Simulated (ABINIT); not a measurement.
A series of runs on CsPbCl3 (Pm-3m).

```xyz
5
Lattice="5.6050 0.0000 0.0000 0.0000 5.6050 0.0000 0.0000 0.0000 5.6050" Properties=species:S:1:pos:R:3 pbc="T T T"
Cs    0.0000    0.0000    0.0000
Pb    2.8025    2.8025    2.8025
Cl    2.8025    2.8025    0.0000
Cl    0.0000    2.8025    2.8025
Cl    2.8025    0.0000    2.8025
```

The cell and positions come from the Crystallography Open Database and are kept as given unless a step says otherwise. Spin-orbit coupling is left out unless a run names it.

Binding of the lowest exciton below the direct gap on several meshes. The term is the screened Coulomb energy of one cell of the mesh. Program: ABINIT 10.8.3.

| run | mesh cell's Coulomb term (eV) | binding (eV) |
| --- | --- | --- |
| 8×8×8 | 0.2657 | 0.273 |
| 6×6×6 | 0.3542 | 0.360 |
| 2×2×2 | 1.063 | 0.996 |

Fit the values against the mesh cell's Coulomb term by a straight line and predict the withheld run, 4×4×4 (mesh cell's Coulomb term = 0.5313). How good is the prediction?

Least squares: the means are x = 0.5609 and y = 0.543 eV; Σ(x − x̄)(y − ȳ) = 0.3448 and Σ(x − x̄)² = 0.3817, so the slope is 0.9033.

binding: 0.037 +0.9033 x eV, with an r.m.s. residual of 0.003 eV. It predicts 0.517 eV; the run gave 0.534 eV, a miss of +0.017 eV, 2 % of the range of the series. The prediction is good.

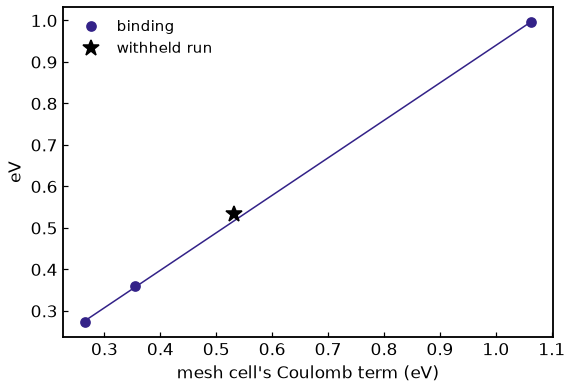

The fit and the withheld run.

The binding follows the mesh's own term while the mesh is too coarse to resolve the exciton, and levels off only beyond that, so no converged binding can be read from this line.

Limits: not at the basis limit; no spin-orbit coupling; coarse k mesh.

Measured cost of this study's runs, whether or not they are used above (ABINIT, PBE, CsPbCl3, 5 atoms, cutoff 32 Ha), all on 4 MPI ranks of Arm Neoverse V2, shared host:

| run | k-mesh | bands | empty bands | screening cutoff | wall time |
| --- | --- | --- | --- | --- | --- |
| SCF | 4×4×4 | – | – | – | 40 s |
| states at fixed density | 2×2×2 | 257 | – | – | 2.2 min |
| BSE | 2×2×2 | 29 | 3 | 3 Ha | 5 s |
| states at fixed density | 4×4×4 | 38 | – | – | 32 s |
| BSE | 4×4×4 | 29 | 3 | 3 Ha | 13 s |
| states at fixed density | 6×6×6 | 38 | – | – | 52 s |
| BSE | 6×6×6 | 29 | 3 | 3 Ha | 82 s |
| states at fixed density | 8×8×8 | 38 | – | – | 92 s |
| BSE | 8×8×8 | 29 | 3 | 3 Ha | 7.3 min |

Each time is that of one step. Some steps read the files of earlier runs, which need not all be listed here.

[Paths, hosts, dates, memory and timing lines, banners, echoed tables and standing remarks are left out of the program output.]

[Logs are printed without paths, hosts, clocks, repeated set-up lines and the standing remarks that a program may print on its own settings, such as how far it seeks lower states.]

[Runs of the session that timed out or met a known fault of the program may be left out.]

[Hosts, paths, dates, database ids (printed as entryN), source tags and the programs' standing remarks are cut or masked in the printed files.]

[G0W0 gaps are taken among the corrected bands and points alone; a level outside them can change the order at an edge.]

[Where the unnamed code stands beside ABINIT at settings called matched, ABINIT's density can come from a denser mesh and the files from another edition; pairs whose starting gaps differed by over 0.03 eV were left out, so agreement reads better than it is.]
